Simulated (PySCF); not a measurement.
# Excited-state calculation of SiH₂OF₂

System: SiH₂OF₂, SMILES O[SiH](F)F.
Method: TDA (SVWN5)/STO-3G, RKS (PySCF 2.14.0).

The geometry comes from this level: PBE0-D4/def2-TZVP.

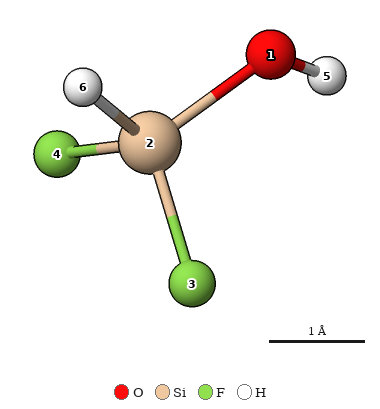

Fig. 1: The structure as given in the input (ball-and-stick view, seen at a tilt; atoms are numbered from 1 in the order of the input).

### Input (job.py)
```python
from pyscf import gto, dft, tdscf

molecule = gto.M(
    atom='geometry.xyz',
    verbose=4,
    max_memory=1860,
    basis='sto-3g',
    spin=0,
)

ks = dft.RKS(molecule)
ks.xc = 'svwn'
ks.grids.level = 4
ks.conv_tol = 1e-10
ks.kernel()
if not ks.converged:
    ks = ks.newton().run(ks.mo_coeff, ks.mo_occ)

e_final = ks.e_tot
print(f'total energy: {e_final:.8f} hartree')

td = tdscf.TDA(ks)
td.nstates = 3
td.kernel()
td.analyze()
roots = td.e * 27.211386
osc = td.oscillator_strength()
print('state   eV      nm      f')
for i, (w, f) in enumerate(zip(roots, osc), 1):
    print('%3d %9.4f %8.1f %9.5f' % (i, w, 1239.842 / w, f))
```

### File geometry.xyz
```
6

O      0.027700     1.137900    -0.556400
Si     0.121400    -0.236200     0.285200
F      0.731800    -1.405100    -0.592400
F     -1.315500    -0.739700     0.722100
H     -0.477400     1.183000    -1.369500
H      0.954100    -0.003800     1.464900
```

Launch command:
```bash
OMP_NUM_THREADS=1 python job.py
```

### What the program printed
```
PySCF version 2.14.0

[INPUT] num. atoms = 6
[INPUT] num. electrons = 42
[INPUT] charge = 0
[INPUT] spin (= nelec alpha-beta = 2S) = 0
[INPUT] symmetry False subgroup None
[INPUT] Mole.unit = angstrom
[INPUT] Symbol           X                Y                Z      unit          X                Y                Z       unit  Magmom
[INPUT]  1 O      0.027700000000   1.137900000000  -0.556400000000 AA    0.052345413650   2.150319357143  -1.051443615708 Bohr   0.0
[INPUT]  2 Si     0.121400000000  -0.236200000000   0.285200000000 AA    0.229412751522  -0.446353310622   0.538949890726 Bohr   0.0
[INPUT]  3 F      0.731800000000  -1.405100000000  -0.592400000000 AA    1.382901577957  -2.655254177626  -1.119473756192 Bohr   0.0
[INPUT]  4 F     -1.315500000000  -0.739700000000   0.722100000000 AA   -2.485934716865  -1.397830414341   1.364571234548 Bohr   0.0
[INPUT]  5 H     -0.477400000000   1.183000000000  -1.369500000000 AA   -0.902155251867   2.235546005360  -2.587979927592 Bohr   0.0
[INPUT]  6 H      0.954100000000  -0.003800000000   1.464900000000 AA    1.802987695448  -0.007180959273   2.768259799875 Bohr   0.0

nuclear repulsion = 188.413949737373
number of shells = 16
number of NR pGTOs = 78
number of NR cGTOs = 26
basis = sto-3g
ecp = {}

******** <class 'pyscf.dft.rks.RKS'> ********
method = RKS
initial guess = minao
damping factor = 0
level_shift factor = 0
DIIS = <class 'pyscf.scf.diis.CDIIS'>
diis_start_cycle = 1
diis_space = 8
diis_damp = 0
SCF conv_tol = 1e-10
SCF conv_tol_grad = None
SCF max_cycles = 50
direct_scf = True
direct_scf_tol = 1e-13
XC library pyscf.dft.libxc version 7.0.0
    S. Lehtola, C. Steigemann, M. J.T. Oliveira, and M. A.L. Marques.,  SoftwareX 7, 1–5 (2018)
XC functionals = svwn
    P. A. M. Dirac.,  Math. Proc. Cambridge Philos. Soc. 26, 376 (1930)
    F. Bloch.,  Z. Phys. 57, 545 (1929)
    S. H. Vosko, L. Wilk, and M. Nusair.,  Can. J. Phys. 58, 1200 (1980)
radial grids:
    Treutler-Ahlrichs [JCP 102, 346 (1995); DOI:10.1063/1.469408] (M4) radial grids

becke partition: Becke, JCP 88, 2547 (1988); DOI:10.1063/1.454033
pruning grids: <function nwchem_prune>
grids dens level: 4
symmetrized grids: False
atomic radii adjust function: <function treutler_atomic_radii_adjust>
small_rho_cutoff = 0
Set gradient conv threshold to 1e-05
Initial guess from minao.
tot grids = 146272
init E= -555.670316790308
  HOMO = -0.382757688494895  LUMO = 0.0515307767391986  gap/eV = 11.81759
cycle= 1 E= -555.045406317047  delta_E= 0.625  |g|= 0.768  |ddm|= 2.93
  HOMO = 0.0498728825031701  LUMO = 0.234366061835656  gap/eV = 5.02032
cycle= 2 E= -554.927772043357  delta_E= 0.118  |g|= 1.01  |ddm|= 2.79
  HOMO = -0.0963338563038584  LUMO = 0.224534676117422  gap/eV = 8.73128
cycle= 3 E= -555.268843573337  delta_E= -0.341  |g|= 0.0749  |ddm|= 1.67
  HOMO = -0.0861400182920968  LUMO = 0.227041233615431  gap/eV = 8.52210
cycle= 4 E= -555.270035924338  delta_E= -0.00119  |g|= 0.0593  |ddm|= 0.235
  HOMO = -0.0939663488922868  LUMO = 0.22352653572261  gap/eV = 8.63942
cycle= 5 E= -555.271214854854  delta_E= -0.00118  |g|= 0.00621  |ddm|= 0.0966
  HOMO = -0.094714540900413  LUMO = 0.223441815397517  gap/eV = 8.65748
cycle= 6 E= -555.271234667246  delta_E= -1.98e-05  |g|= 0.00096  |ddm|= 0.0158
  HOMO = -0.0946977697254079  LUMO = 0.223491001687232  gap/eV = 8.65836
cycle= 7 E= -555.271235065347  delta_E= -3.98e-07  |g|= 0.000142  |ddm|= 0.00213
  HOMO = -0.0947236370264847  LUMO = 0.223479102004961  gap/eV = 8.65874
cycle= 8 E= -555.27123507455  delta_E= -9.2e-09  |g|= 1.35e-05  |ddm|= 0.000305
  HOMO = -0.0947256352785098  LUMO = 0.223479287666742  gap/eV = 8.65880
cycle= 9 E= -555.271235074599  delta_E= -4.88e-11  |g|= 7.13e-06  |ddm|= 2.87e-05
  HOMO = -0.0947263578016665  LUMO = 0.223479188677719  gap/eV = 8.65881
```

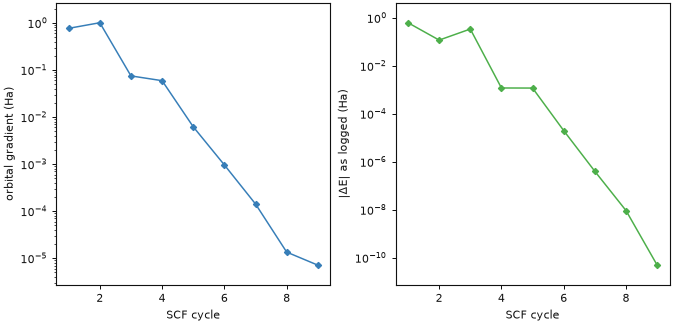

Fig. 2: Convergence of the self-consistent field: orbital gradient and size of the energy change against the SCF cycle. The residual falls almost steadily, with no more than small rises.

```
Extra cycle  E= -555.271235074563  delta_E= 3.62e-11  |g|= 1.22e-05  |ddm|= 3.26e-05
converged SCF energy = -555.271235074563
total energy: -555.27123507 hartree

******** <class 'pyscf.tdscf.rks.TDA'> for <class 'pyscf.dft.rks.RKS'> ********
nstates = 3 singlet
deg_eia_thresh = 1.000e-03
wfnsym = None
conv_tol = 1e-05
eigh lindep = 1e-12
eigh level_shift = 0
eigh max_cycle = 100

Excitation energies (eV)
[9.08378451 9.44776349 9.67935736]

** Singlet excitation energies and oscillator strengths **
      18 -> 22        0.19493
      21 -> 22        0.66134
      18 -> 22        0.22743
      19 -> 22       -0.65976
      17 -> 22        0.23480
      20 -> 22       -0.62865
      21 -> 24       -0.16306

** Transition electric dipole moments (AU) **
state          X           Y           Z        Dip. S.      Osc.
  1         0.0319     -0.0102     -0.0203      0.0015      0.0003
  2         0.0659     -0.0214     -0.0426      0.0066      0.0015
  3         0.1039     -0.1669      0.2558      0.1041      0.0247

** Transition velocity dipole moments (imaginary part, AU) **
state          X           Y           Z        Dip. S.      Osc.
  1         0.0251     -0.0081     -0.0160      0.0010      0.0019
  2        -0.0191      0.0062      0.0121      0.0006      0.0011
  3         0.0089     -0.0797      0.0599      0.0100      0.0188

** Transition magnetic dipole moments (imaginary part, AU) **
state          X           Y           Z
  1         0.0404      0.1413     -0.0085
  2         0.0066      0.0111      0.0041
  3         0.0617     -0.0263     -0.0430
state   eV      nm      f
  1    9.0838    136.5   0.00034
  2    9.4478    131.2   0.00153
  3    9.6794    128.1   0.02468
```

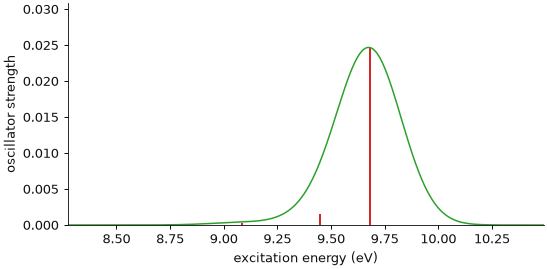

Fig. 3: Computed excitations as sticks (degenerate states added up, dark ones marked on the axis), with a Gaussian envelope of 0.35 eV full width at half maximum, scaled to the tallest. Of the 3 states the lowest lies at 9.08 eV (f = 0.000); the strongest line is at 9.68 eV, or 128 nm (f = 0.025).

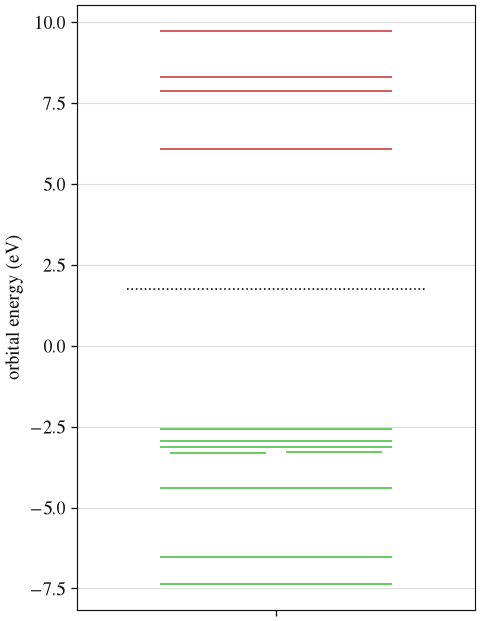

Fig. 4: Orbital energies near the frontier; the dotted line parts filled from empty levels, and levels within 0.02 eV of each other stand side by side. Highest filled −2.58 eV, lowest empty 6.08 eV, 8.66 eV apart.

### Key numbers

- outcome: converged
- total energy: −555.271235 hartree
- basis functions: 26
- HOMO: −2.58 eV
- LUMO: 6.08 eV
- dipole moment: 0.86 D
- lowest excitation: 9.08 eV
- hardware: 1 thread of Arm Neoverse V1, 24 GiB of memory available, shared host
- wall time: 7.2 s
- peak memory: 0.16 GiB
